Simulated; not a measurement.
Fermi surface of ZrAu in space group P4/mmm from first principles.

```
Zr Au
1.0
     3.16566    0.00000    0.00000
     0.00000    3.16566    0.00000
     0.00000    0.00000    3.91754
Zr Au
1 1
Direct
  0.00000 0.00000 0.00000
  0.50000 0.50000 0.50000
```

Level of theory: DFT PBEsol, scalar-relativistic, plane waves, PAW; levels and slopes on a dense k mesh at the converged density. No spin polarisation. k mesh for the levels: 26×26×20. Cell and positions as given, without relaxation (residual pressure −4 GPa). The cell comes from a database of computed structures, not from a measurement.

Three bands cross the Fermi level; this is a three-dimensional metal. The density of states at the Fermi level is 2.2 states/eV per primitive cell. The intraband plasma frequencies along the cartesian axes x, y and z of the cell as given are 6.8, 6.8 and 5.9 eV.

Band 15: one hole pocket centred at M (7.0 % of the zone); mean Fermi speed 5.5 × 10⁵ m/s.
Band 16: one electron pocket centred at Z (13 % of the zone), two hole pockets centred at R (each 0.28 % of the zone) and an open network that joins neighbouring zones in all directions (the band is filled at Z, A and X and empty at Γ, M and R); weight Zr (69 %) and Au (31 %).
Band 17: two electron pockets centred at X (each 3.1 % of the zone); mean Fermi speed 5.4 × 10⁵ m/s; weight Zr (70 %) and Au (30 %).
A pocket cut by a face of the zone is counted once with the part on the opposite face.
Weights are shares of the states' density in the atoms' Voronoi cells.
The shape of the surface of band 16 changes its kind within 0.04 eV of this level, so small parts may appear, vanish, join or separate.

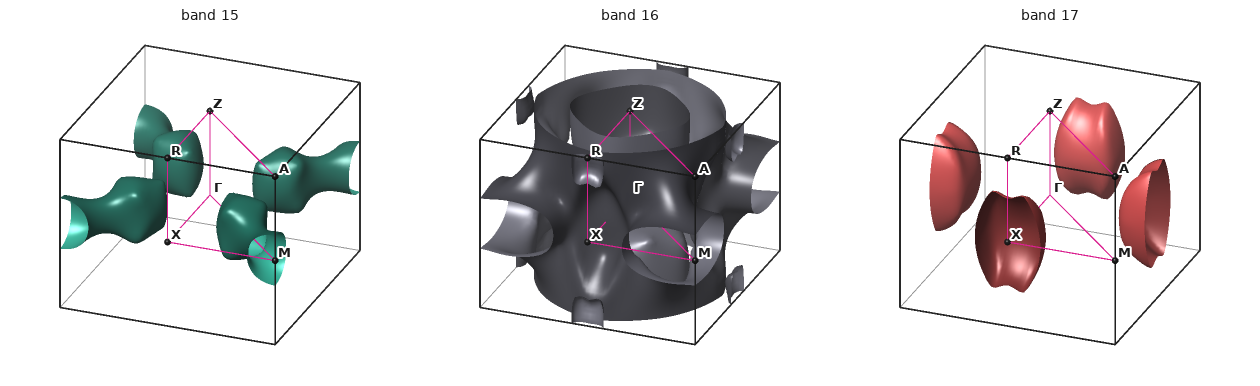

Each panel holds one band. The brighter face of a sheet looks towards empty states.

Spin-orbit coupling is left out; with Zr and Au it can split, shift or remove sheets. Necks and pockets thinner than about two mesh steps aren't resolved, so separate pockets may in truth be joined.

Run time: the run behind this (2 atoms in its input) took 45 s of wall time on one thread of Arm Neoverse V1, with a peak memory of 0.69 GiB. The command was `dft run input.yaml --threads 1 --pin off --max-ram 3072MiB --backend cpu --events-out ev --progress --plain --runs-dir out`. The host was shared, and the program was a development build.
